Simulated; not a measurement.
# Where the states of PbBiIO₂ lie

PbBiIO₂, tetragonal, space group I4mm (No. 107); a = 4.073 Å and c = 13.883 Å. Computed with LDA (a plane-wave cutoff of 420 eV and 10 × 10 × 10 k-points); the density of states was taken on 14 × 14 × 14 k-points. Zero is the top of the valence band.

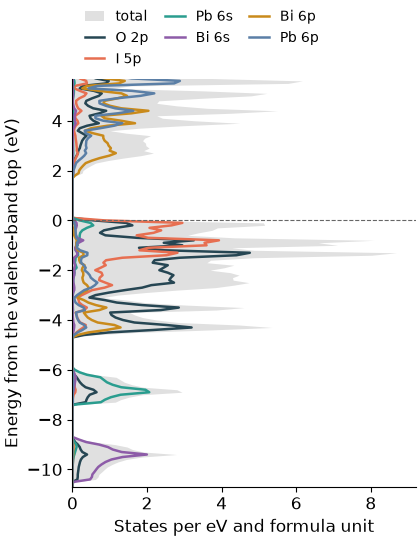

The uppermost 1 eV of the filled states is a mix of I 5p (54 %) and O 2p (33 %). Above the gap of 1.7 eV, the first 1.5 eV of empty states are a mix of Bi 6p (53 %) and Pb 6p (17 %). The tallest filled peak in the plot stands near −1.3 eV and is a mix of O 2p (52 %) and I 5p (36 %).

LDA as a rule gives too small a gap. Spin–orbit coupling is left out. It splits the 6p states of Bi and Pb by over 1 eV, which narrows such gaps, often by several tenths of an eV. The structure is taken as given: this run doesn't tell whether it is the form that the compound takes at room conditions.

The run (SCF, fields at the nuclei and DOS, LDA, BiPbIO2, 5 atoms, k-mesh 10×10×10, cutoff 420 eV, dense mesh 14×14×14) took 27 s on 4 threads of Intel Xeon Platinum 8375C at 2.90GHz (Ice Lake), shared host.
